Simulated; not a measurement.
**Si: two normal modes frozen in**

How does the energy of Si (I4/mmm, No. 139; 8 atoms in the cell) change over two coordinates at once? A grid of runs gives the map.

Method: DFT PBEsol, scalar-relativistic, plane waves, PAW.

4 further runs of the same task are left out: 4 set aside as unsound or not needed. Runs told in other sessions of the task aren't counted.

## 1. Starting point

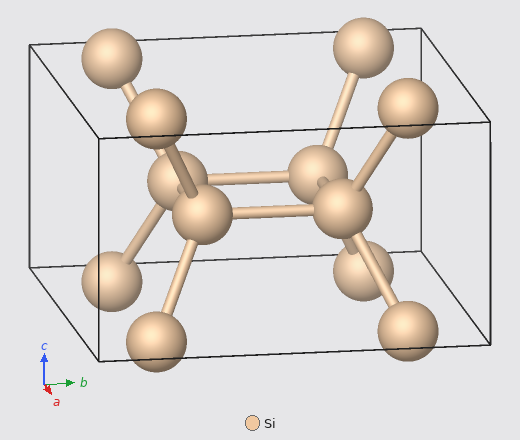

Start, viewed slightly off an axis; silicon light orange. Atoms on the faces are drawn again on the opposite ones. The cell drawn here is the conventional one.

As a file:

```xyz
4
Lattice="-3.3222 3.3222 1.9187 3.3222 -3.3222 1.9187 3.3222 3.3222 -1.9187" Properties=species:S:1:pos:R:3 pbc="T T T"
Si    1.1876    1.1876    0.0000
Si    2.1346    2.1346    1.9187
Si    2.1346   -2.1346    1.9187
Si   -2.1346    2.1346    1.9187
```

It goes back to an entry of the Materials Project, which need not be the stable form.

This cell was relaxed beforehand with the same method: volume 21.18 Å³/atom, gap on the mesh 0.24 eV.

## 2. The zero of the map: the relaxed cell repeated 2 times

Contents of input.yaml:

```yaml
crystal:
  lattice:
    - [0.0, 0.0, 3.8373624245]
    - [3.3221878745, -3.3221878745, -1.9186812122]
    - [6.644375749, 6.644375749, 0.0]
  atoms:
    - { symbol: Si, position: [0.0, 0.0, 0.1787304307] }
    - { symbol: Si, position: [0.5, 0.0, 0.6787304307] }
    - { symbol: Si, position: [0.5, 0.0, 0.3212695693] }
    - { symbol: Si, position: [0.0, 0.0, 0.8212695693] }
    - { symbol: Si, position: [0.8212695693, 0.6425391386, 0.0] }
    - { symbol: Si, position: [0.3212695693, 0.6425391386, 0.5] }
    - { symbol: Si, position: [0.1787304307, 0.3574608614, 0.0] }
    - { symbol: Si, position: [0.6787304307, 0.3574608614, 0.5] }
basis:
  ecutwfc: 420
kpoints:
  mp_grid: { grid: [10, 10, 4] }
hamiltonian:
  xc: pbesol
  pseudopotentials: { kind: paw, paw: { folder: soft_1 } }
scf:
  occupations: { method: gaussian, width: 0.03 }
output:
  forces: true
  stress: true
  eigenvalues: true
```

Run with:

```console
$ dft run input.yaml --threads 2 --pin off --max-ram 4096MiB --backend cpu --events-out ev --progress --plain --runs-dir out
```

What it wrote, shortened:

```text
[...]
SCF converged after 7 iterations
Free energy (F): -4971.074243 eV
[...]
E sigma→0 (E₀):  -4971.074243 eV
Entropy (-TS):   -0.000000 eV (-0.000 meV/atom)
Fermi energy:    5.897316 eV
[...]
--- Forces (eV/Å), atoms counted from 1 ---
  atom   1  Si     0.00047904     0.00047904     0.00000000
  atom   2  Si     0.00047904     0.00047904     0.00000000
  atom   3  Si    -0.00047904    -0.00047904    -0.00000000
  atom   4  Si    -0.00047904    -0.00047904    -0.00000000
  atom   5  Si    -0.00049176     0.00049176    -0.00000000
  atom   6  Si    -0.00049176     0.00049176    -0.00000000
  atom   7  Si     0.00049176    -0.00049176     0.00000000
  atom   8  Si     0.00049176    -0.00049176     0.00000000
[...]
--- Stress (GPa, compression-positive) ---
        0.007852       0.000817       0.000000
        0.000817       0.007852      -0.000000
        0.000000      -0.000000      -0.005846
  P = ⅓ Tr σ = 0.0033 GPa (0.033 kbar)
--- Band table (eV; the first three rows and the last of 93) ---
  k-point 0: bands = ["-6.2933", "-5.2777", "-4.3468", "-2.0342", "0.2046", "0.2046", "0.4523", "0.8421", "1.9903", "2.9280", "3.7912", "3.8805", "4.1806", "4.3162", "4.3162", "5.2396", "7.1789", "7.3524", "7.3524", "7.3641", "7.6563", "7.6912", "8.0649"]
[...]
```

Run time: 20 s. Hardware: 2 threads of Arm Neoverse N1, shared host; peak memory 0.55 GiB.

## 3. Harmonic modes of this cell

input.yaml: that of step 2 with these lines changed.

```diff
@@ -24,4 +24,8 @@
 output:
-  forces: true
-  stress: true
   eigenvalues: true
+phonons:
+  method: fd
+  supercell: [1, 1, 1]
+  amplitude: 0.02
+  eigenvectors: true
+  dielectric: false
```

Run with:

```console
$ dft run input.yaml --threads 2 --pin off --max-ram 4096MiB --backend cpu --events-out ev --progress --plain --runs-dir out
```

What it wrote, shortened:

```text
Warning: <dir> the record states the generating functional pbe (its physics header spells it `PBE`), which answers neither for hamiltonian.xc's functional nor for the pbesol family's — results may be inconsistent (PPs are generated against a specific XC)
Warning: RAYON_NUM_THREADS=2 ignored (pool sized by the plan → 2); use --threads N
[...]
Pseudopotentials: kind: paw
Pseudopotential: Si, paw, valence charge 4, recommended cutoff 420 eV (normal), <dir>
Functional definition: PBEsol
[...]
Crystal: 8 atoms, lattice volume = 169.411 Å³
Basis set: ecut = 420 eV, 3315 PW (Γ), exchange–correlation on 54×72×128 points (8 copies of the dense FFT grid, shifted against one another)
Bands: 24, of which v1, the nominal top of the filled ones, is band 16 counted from 1 (15 counted from 0)
Symmetry: 16 space group operations
k-points: 93 of 400
[...]
SCF iter   1: F=—  HF=-4972.080462 eV  |F-HF|=—  |Δ(HF+E_count)|=         —  Δρ=4.47e-2  dr2=3.34e0  ethr=3.10e-3  ⟨swp⟩=8.5  Hψ=14612  notcnv=0  defer=1
[...]
Symmetry: 2 space group operations
[...]
  atom   5  Si    -0.00050658     0.00050658    -0.00000000
  atom   6  Si    -0.00050658     0.00050658    -0.00000000
  atom   7  Si     0.00050658    -0.00050658     0.00000000
  atom   8  Si     0.00050658    -0.00050658     0.00000000
[...]
--- Band table (eV; the first three rows and the last of 93) ---
[... band rows left out ...]
[...]
--- Phonons: 5 displaced members + reference (amplitude 0.02 Å, Σ member SCF iterations 32) ---
  symmetry images taken by strict's conditions (phonons.symmetry_images: auto; settled by no image being taken that strict refuses)
  ASR residual: 1.730e-3 → 0.000e0 eV/Å²; symmetrization residual: 1.696e-3 eV/Å²
  largest component of a force at the reference: 5.1e-4 eV/Å
  ASR residual per site (eV/Å²): 1.69e-3 1.69e-3 1.69e-3 1.69e-3 1.73e-3 1.73e-3 1.73e-3 1.73e-3
  Γ frequencies (cm⁻¹): 0.00 0.00 0.00 121.45 123.32 123.81 134.62 162.07 195.37 225.60 269.89 395.08 395.10 396.26 401.25 413.21 422.44 479.20 485.86 488.54 491.73 491.77 497.08 533.16
  density of states and harmonic sums: on the 17×13×7 q-mesh, interpolated from the force constants of a 1×1×1 supercell (no non-analytic term)
  largest difference from the sums on the solved wave vectors: F 3.03e-1 eV, S 5.61e-4 and C_V 2.58e-4 eV/K
[...]
```

Run time: 3.3 min. Hardware: 2 threads of Arm Neoverse N1, shared host; peak memory 0.98 GiB.

The modes, lowest first (cm⁻¹, without the LO–TO term): 1: 0, 2: 0, 3: 0, 4: 121, 5: 123, 6: 124, 7: 135, 8: 162, 9: 195, 10: 226, 11: 270, 12: 395, 13: 395, 14: 396, 15: 401, 16: 413, 17: 422, 18: 479, 19: 486, 20: 489, 21: 492, 22: 492, 23: 497, 24: 533. The cell doubles the primitive one, so its zone centre also holds the primitive cell's point q = (0, 0, 1/2). Three modes near zero are the rigid translations.

## 4. Setting up the map

The energy is mapped over two normal modes frozen in (zone-centre modes of the cell shown, which folds in the wave vector (0, 0, 1/2) of the primitive cell).

- amplitude of mode 4 (121 cm⁻¹), largest displacement: 11 values from −0.442 to 0.442 Å
- amplitude of mode 7 (135 cm⁻¹), largest displacement: 11 values from −0.283 to 0.283 Å

Nothing else is relaxed (the cell and all other modes fixed). Energies count from the relaxed high-symmetry cell. Points are written as (first, second).

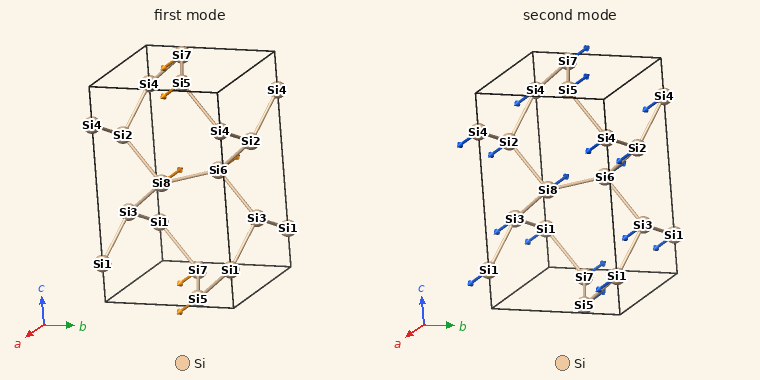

The reference structure; its two panels give the patterns of the first and the second mode as arrows.

Displacement patterns for an amplitude of 1 (Å):

| atom | x1 | y1 | z1 | x2 | y2 | z2 |
| --- | --- | --- | --- | --- | --- | --- |
| Si1 | 0.000 | 0.000 | 0.080 | 0.000 | 0.000 | 1.000 |
| Si2 | 0.000 | 0.000 | -0.080 | 0.000 | 0.000 | 1.000 |
| Si3 | 0.000 | 0.000 | -0.080 | 0.000 | 0.000 | 1.000 |
| Si4 | 0.000 | 0.000 | 0.080 | 0.000 | 0.000 | 1.000 |
| Si5 | 0.000 | 0.000 | 1.000 | 0.000 | 0.000 | -1.000 |
| Si6 | 0.000 | 0.000 | -1.000 | 0.000 | 0.000 | -1.000 |
| Si7 | 0.000 | 0.000 | 1.000 | 0.000 | 0.000 | -1.000 |
| Si8 | 0.000 | 0.000 | -1.000 | 0.000 | 0.000 | -1.000 |

Below, 8 of the grid's runs; all are launched alike.

## 5. Point (−0.442 Å, −0.283 Å)

Contents of input.yaml:

```yaml
crystal:
  lattice:
    - [0.0, 0.0, 3.8373624245]
    - [3.3221878745, -3.3221878745, -1.9186812122]
    - [6.644375749, 6.644375749, 0.0]
  atoms:
    - { symbol: Si, position: [-0.0829594838, 0.0, 0.1787304307] }
    - { symbol: Si, position: [0.4354623393, 0.0, 0.6787304307] }
    - { symbol: Si, position: [0.4354623393, 0.0, 0.3212695693] }
    - { symbol: Si, position: [-0.0829594838, 0.0, 0.8212695693] }
    - { symbol: Si, position: [0.7798348591, 0.6425391386, 0.0] }
    - { symbol: Si, position: [0.510201424, 0.6425391386, 0.5] }
    - { symbol: Si, position: [0.1372957205, 0.3574608614, 0.0] }
    - { symbol: Si, position: [0.8676622854, 0.3574608614, 0.5] }
basis:
  ecutwfc: 420
kpoints:
  mp_grid: { grid: [10, 10, 4] }
hamiltonian:
  xc: pbesol
  pseudopotentials: { kind: paw, paw: { folder: soft_1 } }
scf:
  occupations: { method: gaussian, width: 0.03 }
output:
  forces: true
  stress: true
  eigenvalues: true
```

Run with:

```console
$ dft run input.yaml --threads 2 --pin off --max-ram 4096MiB --backend cpu --events-out ev --progress --plain --runs-dir out
```

What it wrote, shortened:

```text
Warning: <dir> the record states the generating functional pbe (its physics header spells it `PBE`), which answers neither for hamiltonian.xc's functional nor for the pbesol family's — results may be inconsistent (PPs are generated against a specific XC)
Warning: RAYON_NUM_THREADS=2 ignored (pool sized by the plan → 2); use --threads N
[...]
[... 3 set-up lines as earlier in the session ...]
[...]
Crystal: 8 atoms, lattice volume = 169.411 Å³
Basis set: ecut = 420 eV, 3315 PW (Γ), exchange–correlation on 54×72×128 points (8 copies of the dense FFT grid, shifted against one another)
Bands: 24, of which v1, the nominal top of the filled ones, is band 16 counted from 1 (15 counted from 0)
Symmetry: 4 space group operations
Space group: Amm2 (ITA 38), of the structure as read, at distance tolerance 5.5e-5 Å
k-points: 93 of 400 (time reversal used)
[...]
SCF iter   1: F=—  HF=-4970.559136 eV  |F-HF|=—  |Δ(HF+E_count)|=         —  Δρ=4.18e-2  dr2=3.11e0  ethr=3.10e-3  ⟨swp⟩=8.4  Hψ=14669  notcnv=0
[...]
SCF iter   8: F=-4969.648236 eV  HF=-4969.648236 eV  |F-HF|=1.46e-9  |Δ(HF+E_count)|=   3.39e-7  Δρ=3.75e-6  dr2=6.89e-8  ethr=3.13e-10  ⟨swp⟩=12.8  Hψ=12255  notcnv=0
[...]
SCF converged after 8 iterations
Free energy (F): -4969.648236 eV
[...]
E sigma→0 (E₀):  -4969.648146 eV
Entropy (-TS):   -0.000182 eV (-0.023 meV/atom)
Fermi energy:    5.750234 eV
[...]
--- Forces (eV/Å), atoms counted from 1 ---
  atom   1  Si    -0.19861997    -0.19861997     0.68965838
  atom   2  Si    -0.78514987    -0.78514987     0.68400170
  atom   3  Si     0.78514987     0.78514987     0.68400170
  atom   4  Si     0.19861997     0.19861997     0.68965838
  atom   5  Si     0.01695779    -0.01695779     0.03350366
  atom   6  Si     0.81655610    -0.81655610    -1.40716659
  atom   7  Si    -0.01695779     0.01695779     0.03350366
  atom   8  Si    -0.81655610     0.81655610    -1.40716659
[...]
--- Stress (GPa, compression-positive) ---
       -2.698825       0.560416      -0.000000
        0.560416      -2.698825       0.000000
       -0.000000       0.000000      -2.940682
  P = ⅓ Tr σ = -2.7794 GPa (-27.794 kbar)
--- Band table (eV; the first three rows and the last of 93) ---
[... band rows left out ...]
[...]
```

Run time: 31 s. Hardware: 2 threads of Arm Neoverse N1, shared host; peak memory 0.55 GiB.

Energy on the map's scale: 1.43 eV.

## 6. The run at (−0.088 Å, −0.283 Å)

Contents of input.yaml:

```yaml
crystal:
  lattice:
    - [0.0, 0.0, 3.8373624245]
    - [3.3221878745, -3.3221878745, -1.9186812122]
    - [6.644375749, 6.644375749, 0.0]
  atoms:
    - { symbol: Si, position: [-0.0755907546, 0.0, 0.1787304307] }
    - { symbol: Si, position: [0.4280936101, 0.0, 0.6787304307] }
    - { symbol: Si, position: [0.4280936101, 0.0, 0.3212695693] }
    - { symbol: Si, position: [-0.0755907546, 0.0, 0.8212695693] }
    - { symbol: Si, position: [0.8719814851, 0.6425391386, 0.0] }
    - { symbol: Si, position: [0.418054798, 0.6425391386, 0.5] }
    - { symbol: Si, position: [0.2294423465, 0.3574608614, 0.0] }
    - { symbol: Si, position: [0.7755156594, 0.3574608614, 0.5] }
basis:
  ecutwfc: 420
kpoints:
  mp_grid: { grid: [10, 10, 4] }
hamiltonian:
  xc: pbesol
  pseudopotentials: { kind: paw, paw: { folder: soft_1 } }
scf:
  occupations: { method: gaussian, width: 0.03 }
output:
  forces: true
  stress: true
  eigenvalues: true
  write_density: true
  write_potential: true
  elf: true
  volumetric_format: npy
```

Run with:

```console
$ dft run input.yaml --threads 2 --pin off --max-ram 4096MiB --backend cpu --events-out ev --progress --plain --runs-dir out
```

What it wrote, shortened:

```text
Warning: <dir> the record states the generating functional pbe (its physics header spells it `PBE`), which answers neither for hamiltonian.xc's functional nor for the pbesol family's — results may be inconsistent (PPs are generated against a specific XC)
Warning: RAYON_NUM_THREADS=2 ignored (pool sized by the plan → 2); use --threads N
[...]
[... 3 set-up lines as earlier in the session ...]
[...]
Crystal: 8 atoms, lattice volume = 169.411 Å³
Basis set: ecut = 420 eV, 3315 PW (Γ), exchange–correlation on 54×72×128 points (8 copies of the dense FFT grid, shifted against one another)
Bands: 24, of which v1, the nominal top of the filled ones, is band 16 counted from 1 (15 counted from 0)
[... 2 set-up lines as earlier in the session ...]
k-points: 93 of 400 (time reversal used)
[...]
SCF iter   1: F=—  HF=-4971.220364 eV  |F-HF|=—  |Δ(HF+E_count)|=         —  Δρ=4.24e-2  dr2=3.04e0  ethr=3.10e-3  ⟨swp⟩=8.4  Hψ=14453  notcnv=0
[...]
SCF iter   8: F=-4970.312438 eV  HF=-4970.312438 eV  |F-HF|=1.08e-8  |Δ(HF+E_count)|=   9.24e-8  Δρ=2.34e-6  dr2=1.34e-8  ethr=3.13e-10  ⟨swp⟩=16.8  Hψ=18119  notcnv=0
[...]
SCF converged after 8 iterations
Free energy (F): -4970.312438 eV
[...]
E sigma→0 (E₀):  -4970.312429 eV
Entropy (-TS):   -0.000019 eV (-0.002 meV/atom)
Fermi energy:    5.892459 eV
[...]
--- Forces (eV/Å), atoms counted from 1 ---
  atom   1  Si    -0.34258207    -0.34258207     0.68307373
  atom   2  Si    -0.47915710    -0.47915710     0.73321515
  atom   3  Si     0.47915710     0.47915710     0.73321515
  atom   4  Si     0.34258207     0.34258207     0.68307373
  atom   5  Si     0.30133248    -0.30133248    -0.53779645
  atom   6  Si     0.49101607    -0.49101607    -0.87849331
  atom   7  Si    -0.30133248     0.30133248    -0.53779645
  atom   8  Si    -0.49101607     0.49101607    -0.87849331
[...]
--- Stress (GPa, compression-positive) ---
       -2.932041      -0.094572      -0.000000
       -0.094572      -2.932041       0.000000
       -0.000000       0.000000      -1.723068
  P = ⅓ Tr σ = -2.5290 GPa (-25.290 kbar)
--- Band table (eV; the first three rows and the last of 93) ---
[... band rows left out ...]
[...]
```

Wall time 41 s (2 threads of Arm Neoverse N1, shared host); peak memory 0.56 GiB.

Axes a, b and c in the maps are those of this run's conventional cell (a, b, c = 9.397, 9.397, 3.837 Å).

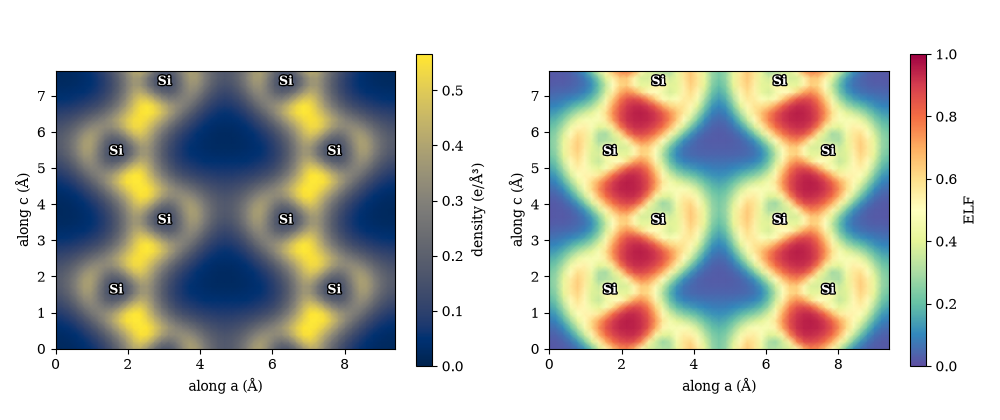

Density (left) and ELF (right) in a lattice plane of the grid's cell (edges 9.40 and 3.84 Å, at 0.500 of the third edge), which holds Si. Only atoms in the plane are labelled. Both are smooth fields of the valence electrons: close to the nuclei they are not physical.

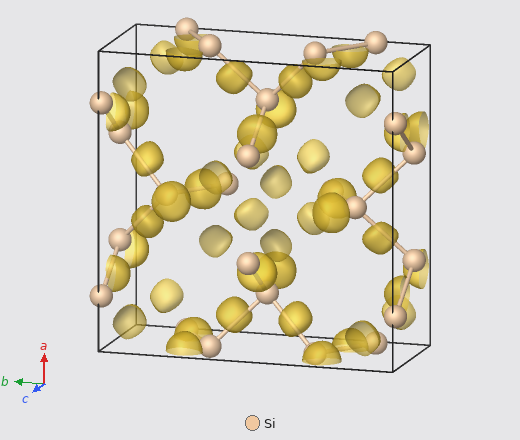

Surface of ELF = 0.85, drawn in one cell.

Maxima of ELF outside the ion cores: 0.95 on the Si–Si line, 1.1 Å from Si.

Energy on the map's scale: 0.76 eV.

## 7. Grid point (−0.177 Å, −0.283 Å)

Contents of input.yaml:

```yaml
crystal:
  lattice:
    - [0.0, 0.0, 3.8373624245]
    - [3.3221878745, -3.3221878745, -1.9186812122]
    - [6.644375749, 6.644375749, 0.0]
  atoms:
    - { symbol: Si, position: [-0.0774329369, 0.0, 0.1787304307] }
    - { symbol: Si, position: [0.4299357924, 0.0, 0.6787304307] }
    - { symbol: Si, position: [0.4299357924, 0.0, 0.3212695693] }
    - { symbol: Si, position: [-0.0774329369, 0.0, 0.8212695693] }
    - { symbol: Si, position: [0.8489448286, 0.6425391386, 0.0] }
    - { symbol: Si, position: [0.4410914545, 0.6425391386, 0.5] }
    - { symbol: Si, position: [0.20640569, 0.3574608614, 0.0] }
    - { symbol: Si, position: [0.7985523159, 0.3574608614, 0.5] }
basis:
  ecutwfc: 420
kpoints:
  mp_grid: { grid: [10, 10, 4] }
hamiltonian:
  xc: pbesol
  pseudopotentials: { kind: paw, paw: { folder: soft_1 } }
scf:
  occupations: { method: gaussian, width: 0.03 }
output:
  forces: true
  stress: true
  eigenvalues: true
```

Run with:

```console
$ dft run input.yaml --threads 2 --pin off --max-ram 4096MiB --backend cpu --events-out ev --progress --plain --runs-dir out
```

What it wrote, shortened:

```text
Warning: <dir> the record states the generating functional pbe (its physics header spells it `PBE`), which answers neither for hamiltonian.xc's functional nor for the pbesol family's — results may be inconsistent (PPs are generated against a specific XC)
Warning: RAYON_NUM_THREADS=2 ignored (pool sized by the plan → 2); use --threads N
[...]
[... 3 set-up lines as earlier in the session ...]
[...]
Crystal: 8 atoms, lattice volume = 169.411 Å³
Basis set: ecut = 420 eV, 3315 PW (Γ), exchange–correlation on 54×72×128 points (8 copies of the dense FFT grid, shifted against one another)
Bands: 24, of which v1, the nominal top of the filled ones, is band 16 counted from 1 (15 counted from 0)
[... 2 set-up lines as earlier in the session ...]
k-points: 93 of 400 (time reversal used)
[...]
SCF iter   1: F=—  HF=-4971.132007 eV  |F-HF|=—  |Δ(HF+E_count)|=         —  Δρ=4.23e-2  dr2=3.05e0  ethr=3.10e-3  ⟨swp⟩=8.5  Hψ=14533  notcnv=0
[...]
SCF iter   8: F=-4970.222973 eV  HF=-4970.222973 eV  |F-HF|=3.18e-10  |Δ(HF+E_count)|=   3.11e-7  Δρ=3.30e-6  dr2=3.92e-8  ethr=3.13e-10  ⟨swp⟩=12.3  Hψ=11842  notcnv=0
[...]
SCF converged after 8 iterations
Free energy (F): -4970.222973 eV
[...]
E sigma→0 (E₀):  -4970.222853 eV
Entropy (-TS):   -0.000240 eV (-0.030 meV/atom)
Fermi energy:    5.873643 eV
[...]
--- Forces (eV/Å), atoms counted from 1 ---
  atom   1  Si    -0.28647520    -0.28647520     0.66557796
  atom   2  Si    -0.55269520    -0.55269520     0.75894314
  atom   3  Si     0.55269520     0.55269520     0.75894314
  atom   4  Si     0.28647520     0.28647520     0.66557796
  atom   5  Si     0.21316102    -0.21316102    -0.37298271
  atom   6  Si     0.58015217    -0.58015217    -1.05155712
  atom   7  Si    -0.21316102     0.21316102    -0.37298271
  atom   8  Si    -0.58015217     0.58015217    -1.05155712
[...]
--- Stress (GPa, compression-positive) ---
       -2.869610      -0.013854      -0.000000
       -0.013854      -2.869610       0.000000
       -0.000000       0.000000      -1.894158
  P = ⅓ Tr σ = -2.5445 GPa (-25.445 kbar)
--- Band table (eV; the first three rows and the last of 93) ---
[... band rows left out ...]
[...]
```

Run time: 30 s. Hardware: 2 threads of Arm Neoverse N1, shared host; peak memory 0.55 GiB.

That is 0.85 eV from the zero.

(Part 1 of 2 ends here.)
